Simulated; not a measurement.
**Run report: TaCl$_{4}$F, molecular dynamics (part 1 of 2)**

The run: molecular dynamics of TaCl$_{4}$F. Method and program: RKS BLYP/def2-SVP.

The geometry comes from this level: PBE0-D4/def2-TZVP. Figures and captions count atoms from 1; the log counts them from 0 in places.

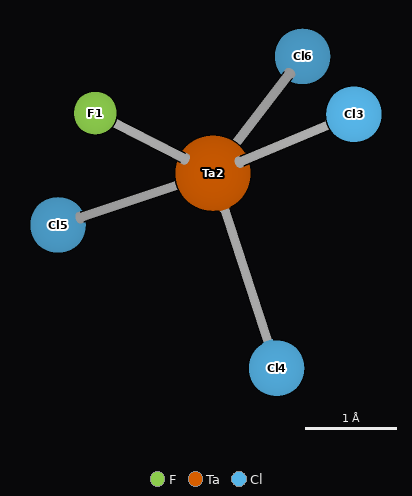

The input geometry (ball-and-stick view, seen at a tilt; atoms are numbered from 1 in the order of the input). Sticks mark near contacts. Bond lengths as drawn: Cl–Ta 2.27 to 2.32 Å and F–Ta 1.85 Å.

Input
```yaml
crystal:
  periodic: [false, false, false]
  atoms:
    - {symbol: F, position_ang: [-0.834356, 0.140538, -1.709654]}
    - {symbol: Ta, position_ang: [-0.017785, -0.006227, -0.057920]}
    - {symbol: Cl, position_ang: [-2.061174, -0.733045, 0.764722]}
    - {symbol: Cl, position_ang: [0.999141, -1.921934, 0.614646]}
    - {symbol: Cl, position_ang: [1.928436, 0.738328, -1.076890]}
    - {symbol: Cl, position_ang: [0.027837, 1.718242, 1.418796]}
basis:
  gaussian: {orbitals: def2-SVP}
hamiltonian: {xc: {name: BLYP}}
md: {timestep: 0.5 fs, n_steps: 30, ensemble: nve, temperature: 1000, initial_velocities: maxwell_boltzmann, seed: 64}
```

Command:
```bash
dft run in.yaml --threads 4 --pin off --events-out ev --progress --plain --max-ram 11315MiB
```

Log
```
Functional definition: BLYP
  name "BLYP"
  cite "Becke, Phys. Rev. A 38, 3098 (1988) doi:10.1103/PhysRevA.38.3098"
  cite "Lee, Yang & Parr, Phys. Rev. B 37, 785 (1988) doi:10.1103/PhysRevB.37.785"
  parameter beta = 0.0042
  parameter a = 0.04918
  parameter b = 0.132
  parameter c = 0.2533
  parameter d = 0.349
  exchange = b88_x(beta = beta)
  correlation = lyp_c(a = a, b = b, c = c, d = d)
1232 factors; their error is unknown
mean field evaluation 1: about -54345.4472 eV, gradient 4.3e1 eV
mean field evaluation 2: about -54257.1633 eV, gradient 2.4e2 eV
mean field evaluation 4: about -54347.8379 eV, gradient 2.2e1 eV
mean field evaluation 8: about -54348.9712 eV, gradient 1.1e-1 eV
mean field evaluation 16: about -54348.8968 eV, gradient 3.2e-4 eV
mean field -54348.89681411 eV, -1997.2851189133 hartree, gradient 2.0e-5 eV, S^2 0.000000; 0 other end points of the search recorded, 0 dependent functions left out
the calculation of the forces begins
reference -54348.89722055 eV, -1997.2851338495 hartree; 45, 45 occupied and 73, 73 virtual orbitals, 1232 factors
md step     0: t =     0.00 fs  T =  1000.0 K  F+E_penalty+E_count = -54348.89681411 eV  E_kin = 0.517040 eV  conserved = -54348.37977412 eV  (29 SCF iters)
these checks for a lower state are left out or cut short: starts, cluster_reference, orbital_swaps, neighbouring_geometries, increment
1232 factors; their error is unknown
mean field -54348.89342909 eV, -1997.2849945159 hartree, gradient 1.3e-5 eV, S^2 0.000000; 0 other end points of the search recorded, 0 dependent functions left out
the calculation of the forces begins
reference -54348.89383552 eV, -1997.2850094520 hartree; 45, 45 occupied and 73, 73 virtual orbitals, 1232 factors
md step     1: t =     0.50 fs  T =   993.5 K  F+E_penalty+E_count = -54348.89342909 eV  E_kin = 0.513655 eV  conserved = -54348.37977416 eV  (32 SCF iters)
[... from here on the SCF iterations and repeated set-up lines of each step are left out, up to the last step ...]
md step     2: t =     1.00 fs  T =   985.9 K  F+E_penalty+E_count = -54348.88950817 eV  E_kin = 0.509734 eV  conserved = -54348.37977410 eV  (31 SCF iters)
md step     3: t =     1.50 fs  T =   977.3 K  F+E_penalty+E_count = -54348.88505508 eV  E_kin = 0.505281 eV  conserved = -54348.37977392 eV  (31 SCF iters)
md step     4: t =     2.00 fs  T =   967.6 K  F+E_penalty+E_count = -54348.88007492 eV  E_kin = 0.500302 eV  conserved = -54348.37977328 eV  (31 SCF iters)
md step     5: t =     2.50 fs  T =   957.0 K  F+E_penalty+E_count = -54348.87457548 eV  E_kin = 0.494803 eV  conserved = -54348.37977241 eV  (31 SCF iters)
md step     6: t =     3.00 fs  T =   945.4 K  F+E_penalty+E_count = -54348.86856727 eV  E_kin = 0.488796 eV  conserved = -54348.37977172 eV  (30 SCF iters)
md step     7: t =     3.50 fs  T =   932.8 K  F+E_penalty+E_count = -54348.86206291 eV  E_kin = 0.482292 eV  conserved = -54348.37977080 eV  (32 SCF iters)
md step     8: t =     4.00 fs  T =   919.3 K  F+E_penalty+E_count = -54348.85507879 eV  E_kin = 0.475309 eV  conserved = -54348.37976964 eV  (31 SCF iters)
md step     9: t =     4.50 fs  T =   904.9 K  F+E_penalty+E_count = -54348.84763491 eV  E_kin = 0.467867 eV  conserved = -54348.37976818 eV  (31 SCF iters)
md step    10: t =     5.00 fs  T =   889.7 K  F+E_penalty+E_count = -54348.83975555 eV  E_kin = 0.459989 eV  conserved = -54348.37976670 eV  (31 SCF iters)
md step    11: t =     5.50 fs  T =   873.6 K  F+E_penalty+E_count = -54348.83146881 eV  E_kin = 0.451704 eV  conserved = -54348.37976513 eV  (31 SCF iters)
md step    12: t =     6.00 fs  T =   856.9 K  F+E_penalty+E_count = -54348.82280646 eV  E_kin = 0.443044 eV  conserved = -54348.37976285 eV  (31 SCF iters)
md step    13: t =     6.50 fs  T =   839.5 K  F+E_penalty+E_count = -54348.81380565 eV  E_kin = 0.434045 eV  conserved = -54348.37976035 eV  (31 SCF iters)
md step    14: t =     7.00 fs  T =   821.5 K  F+E_penalty+E_count = -54348.80450721 eV  E_kin = 0.424750 eV  conserved = -54348.37975759 eV  (31 SCF iters)
md step    15: t =     7.50 fs  T =   803.0 K  F+E_penalty+E_count = -54348.79495595 eV  E_kin = 0.415201 eV  conserved = -54348.37975451 eV  (31 SCF iters)
md step    16: t =     8.00 fs  T =   784.2 K  F+E_penalty+E_count = -54348.78520054 eV  E_kin = 0.405449 eV  conserved = -54348.37975121 eV  (33 SCF iters)
md step    17: t =     8.50 fs  T =   765.0 K  F+E_penalty+E_count = -54348.77529279 eV  E_kin = 0.395545 eV  conserved = -54348.37974758 eV  (33 SCF iters)
md step    18: t =     9.00 fs  T =   745.7 K  F+E_penalty+E_count = -54348.76528777 eV  E_kin = 0.385544 eV  conserved = -54348.37974391 eV  (30 SCF iters)
md step    19: t =     9.50 fs  T =   726.3 K  F+E_penalty+E_count = -54348.75524233 eV  E_kin = 0.375502 eV  conserved = -54348.37973996 eV  (32 SCF iters)
md step    20: t =    10.00 fs  T =   706.9 K  F+E_penalty+E_count = -54348.74521582 eV  E_kin = 0.365480 eV  conserved = -54348.37973627 eV  (32 SCF iters)
md step    21: t =    10.50 fs  T =   687.6 K  F+E_penalty+E_count = -54348.73526767 eV  E_kin = 0.355535 eV  conserved = -54348.37973248 eV  (32 SCF iters)
md step    22: t =    11.00 fs  T =   668.7 K  F+E_penalty+E_count = -54348.72545806 eV  E_kin = 0.345729 eV  conserved = -54348.37972864 eV  (32 SCF iters)
md step    23: t =    11.50 fs  T =   650.1 K  F+E_penalty+E_count = -54348.71584685 eV  E_kin = 0.336122 eV  conserved = -54348.37972488 eV  (31 SCF iters)
md step    24: t =    12.00 fs  T =   632.0 K  F+E_penalty+E_count = -54348.70649261 eV  E_kin = 0.326771 eV  conserved = -54348.37972122 eV  (31 SCF iters)
md step    25: t =    12.50 fs  T =   614.5 K  F+E_penalty+E_count = -54348.69745211 eV  E_kin = 0.317734 eV  conserved = -54348.37971773 eV  (31 SCF iters)
md step    26: t =    13.00 fs  T =   597.8 K  F+E_penalty+E_count = -54348.68877945 eV  E_kin = 0.309065 eV  conserved = -54348.37971442 eV  (32 SCF iters)
md step    27: t =    13.50 fs  T =   581.8 K  F+E_penalty+E_count = -54348.68052544 eV  E_kin = 0.300814 eV  conserved = -54348.37971124 eV  (32 SCF iters)
md step    28: t =    14.00 fs  T =   566.7 K  F+E_penalty+E_count = -54348.67273726 eV  E_kin = 0.293029 eV  conserved = -54348.37970838 eV  (32 SCF iters)
md step    29: t =    14.50 fs  T =   552.7 K  F+E_penalty+E_count = -54348.66545757 eV  E_kin = 0.285752 eV  conserved = -54348.37970594 eV  (33 SCF iters)
these checks for a lower state are left out or cut short: starts, cluster_reference, orbital_swaps, neighbouring_geometries, increment
1232 factors; their error is unknown
mean field -54348.65872404 eV, -1997.2763692644 hartree, gradient 1.2e-5 eV, S^2 0.000000; 0 other end points of the search recorded, 0 dependent functions left out
the calculation of the forces begins
reference -54348.65913017 eV, -1997.2763841893 hartree; 45, 45 occupied and 73, 73 virtual orbitals, 1232 factors
1232 factors; their error is unknown
mean field evaluation 256: about -54346.8234 eV, gradient 2.9e1 eV
mean field -54348.65872404 eV, -1997.2763692644 hartree, gradient 1.2e-5 eV, S^2 0.000000; 1 other end points of the search recorded, 0 dependent functions left out
the calculation of the forces begins
reference -54348.65913017 eV, -1997.2763841893 hartree; 45, 45 occupied and 73, 73 virtual orbitals, 1232 factors
md step    30: t =    15.00 fs  T =   539.6 K  F+E_penalty+E_count = -54348.65872404 eV  E_kin = 0.279020 eV  conserved = -54348.37970390 eV  (33 SCF iters)
```

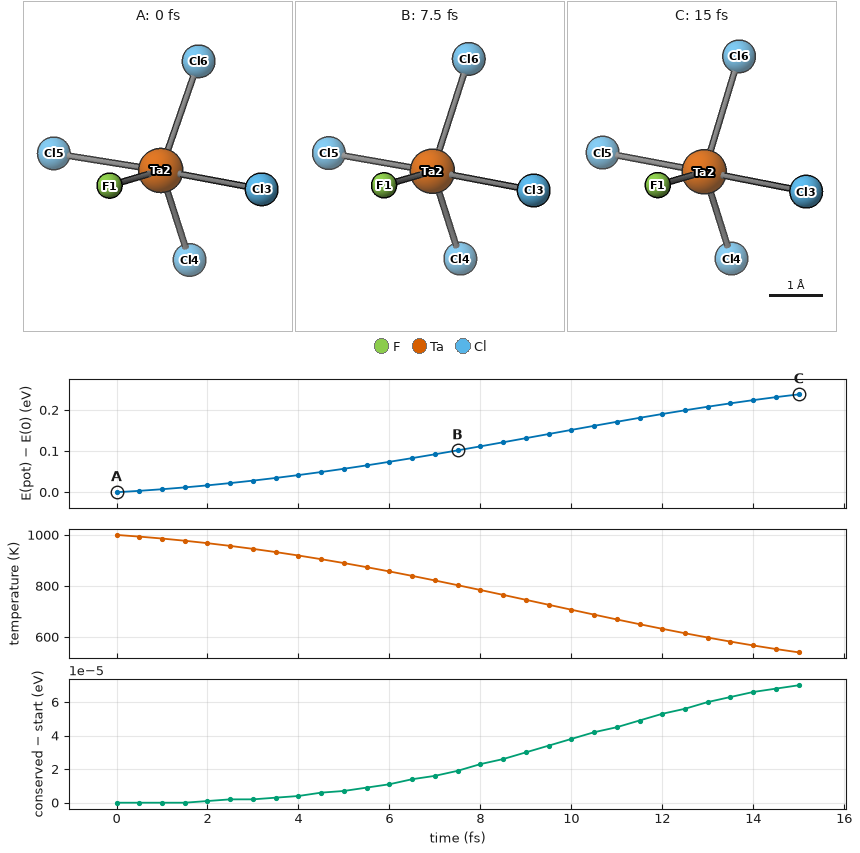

Frames of the molecular dynamics (ball-and-stick, seen at a tilt) above the curves, on which the letters mark them. The trajectory kept here has 31 frames over 15 fs. The temperature starts at 1000 K, ranges from 540 to 1000 K and averages 664 K over the second half. The potential energy ends 0.238 eV above its first value. The conserved quantity stays within 7e-05 eV. After an unweighted best fit of the last frame on the first, the root-mean-square displacement is 0.09 Å.

```
Total energy: -54348.65913017 eV, -1997.2763841893 hartree
Atom 0 at    -0.982974     0.144153    -1.701614 Å, force     0.842393    -0.010896     0.260307 eV/Å
Atom 1 at    -0.002352    -0.025541    -0.065565 Å, force    -3.029081     1.986518     0.041662 eV/Å
Atom 2 at    -2.103857    -0.772552     0.738966 Å, force    -0.103144    -0.016130     0.360870 eV/Å
Atom 3 at     1.000496    -1.881302     0.579220 Å, force     0.941829    -2.052115     0.728883 eV/Å
Atom 4 at     1.909535     0.729780    -0.977110 Å, force     1.598915     0.670745    -1.248564 eV/Å
Atom 5 at     0.088938     1.822314     1.414911 Å, force    -0.250912    -0.578122    -0.143157 eV/Å
Dipole moment:     0.292125    -0.113751     0.041929 e Å
```

Trajectory as extended XYZ (Å, eV, eV/Å), 31 frames, from step=0 to step=30
```
6
Properties=species:S:1:pos:R:3:forces:R:3 step=0 time_fs=0.0 energy=-54348.89681 temperature=1000.0
F    -0.8344    0.1405   -1.7097   -0.5644   0.1015  -1.1417
Ta   -0.0178   -0.0062   -0.0579    0.1795  -0.0322   0.3634
Cl   -2.0612   -0.7330    0.7647   -0.8106  -0.2787   0.2824
Cl    0.9991   -1.9219    0.6146    0.4389  -0.8264   0.2904
Cl    1.9284    0.7383   -1.0769    0.7367   0.2919  -0.4317
Cl    0.0278    1.7182    1.4188    0.0199   0.7438   0.6371
6
Properties=species:S:1:pos:R:3:forces:R:3 step=1 time_fs=0.5 energy=-54348.89343 temperature=993.5
F    -0.8391    0.1405   -1.7080   -0.5378   0.1009  -1.1334
Ta   -0.0171   -0.0070   -0.0582    0.0689   0.0594   0.3910
Cl   -2.0620   -0.7342    0.7635   -0.7980  -0.2724   0.2908
Cl    0.9985   -1.9191    0.6130    0.4715  -0.8977   0.3149
Cl    1.9266    0.7376   -1.0728    0.7852   0.3121  -0.4729
Cl    0.0300    1.7215    1.4183    0.0103   0.6978   0.6097
6
Properties=species:S:1:pos:R:3:forces:R:3 step=2 time_fs=1.0 energy=-54348.88951 temperature=985.9
F    -0.8438    0.1405   -1.7064   -0.5084   0.0997  -1.1197
Ta   -0.0163   -0.0078   -0.0586   -0.0452   0.1514   0.4136
Cl   -2.0629   -0.7353    0.7624   -0.7844  -0.2658   0.2987
Cl    0.9978   -1.9164    0.6113    0.5038  -0.9687   0.3394
Cl    1.9249    0.7368   -1.0687    0.8335   0.3322  -0.5137
Cl    0.0321    1.7247    1.4179    0.0006   0.6511   0.5818
6
Properties=species:S:1:pos:R:3:forces:R:3 step=3 time_fs=1.5 energy=-54348.88505 temperature=977.3
F    -0.8487    0.1405   -1.7050   -0.4762   0.0982  -1.1008
Ta   -0.0156   -0.0086   -0.0589   -0.1624   0.2436   0.4315
Cl   -2.0638   -0.7365    0.7612   -0.7696  -0.2589   0.3061
Cl    0.9972   -1.9137    0.6096    0.5359  -1.0392   0.3638
Cl    1.9232    0.7361   -1.0646    0.8813   0.3523  -0.5543
Cl    0.0342    1.7280    1.4175   -0.0089   0.6040   0.5537
6
Properties=species:S:1:pos:R:3:forces:R:3 step=4 time_fs=2.0 energy=-54348.88008 temperature=967.6
F    -0.8535    0.1406   -1.7037   -0.4413   0.0961  -1.0769
Ta   -0.0149   -0.0095   -0.0592   -0.2825   0.3359   0.4448
Cl   -2.0648   -0.7376    0.7601   -0.7538  -0.2517   0.3131
Cl    0.9967   -1.9111    0.6080    0.5675  -1.1090   0.3880
Cl    1.9216    0.7354   -1.0606    0.9286   0.3723  -0.5944
Cl    0.0363    1.7314    1.4171   -0.0185   0.5565   0.5254
6
Properties=species:S:1:pos:R:3:forces:R:3 step=5 time_fs=2.5 energy=-54348.87458 temperature=957.0
F    -0.8585    0.1406   -1.7026   -0.4039   0.0937  -1.0483
Ta   -0.0142   -0.0103   -0.0595   -0.4051   0.4278   0.4536
Cl   -2.0658   -0.7388    0.7590   -0.7370  -0.2443   0.3197
Cl    0.9961   -1.9086    0.6064    0.5987  -1.1779   0.4120
Cl    1.9201    0.7348   -1.0566    0.9753   0.3921  -0.6340
Cl    0.0384    1.7348    1.4168   -0.0280   0.5086   0.4969
6
Properties=species:S:1:pos:R:3:forces:R:3 step=6 time_fs=3.0 energy=-54348.86857 temperature=945.4
F    -0.8635    0.1407   -1.7016   -0.3641   0.0908  -1.0151
Ta   -0.0135   -0.0110   -0.0598   -0.5297   0.5192   0.4582
Cl   -2.0669   -0.7400    0.7579   -0.7192  -0.2367   0.3259
Cl    0.9957   -1.9062    0.6049    0.6292  -1.2457   0.4357
Cl    1.9186    0.7341   -1.0527    1.0213   0.4117  -0.6730
Cl    0.0405    1.7382    1.4165   -0.0375   0.4606   0.4683
6
Properties=species:S:1:pos:R:3:forces:R:3 step=7 time_fs=3.5 energy=-54348.86206 temperature=932.8
F    -0.8685    0.1407   -1.7007   -0.3219   0.0876  -0.9778
Ta   -0.0128   -0.0118   -0.0601   -0.6562   0.6099   0.4588
Cl   -2.0680   -0.7413    0.7568   -0.7005  -0.2288   0.3316
Cl    0.9952   -1.9038    0.6033    0.6591  -1.3122   0.4590
Cl    1.9172    0.7335   -1.0488    1.0664   0.4311  -0.7113
Cl    0.0426    1.7416    1.4163   -0.0469   0.4124   0.4397
```

Run time: the run behind this (6 atoms in its input) took 56 s on 4 threads of Arm Neoverse V2. The host was shared, so the time is rough. The program was a development build.
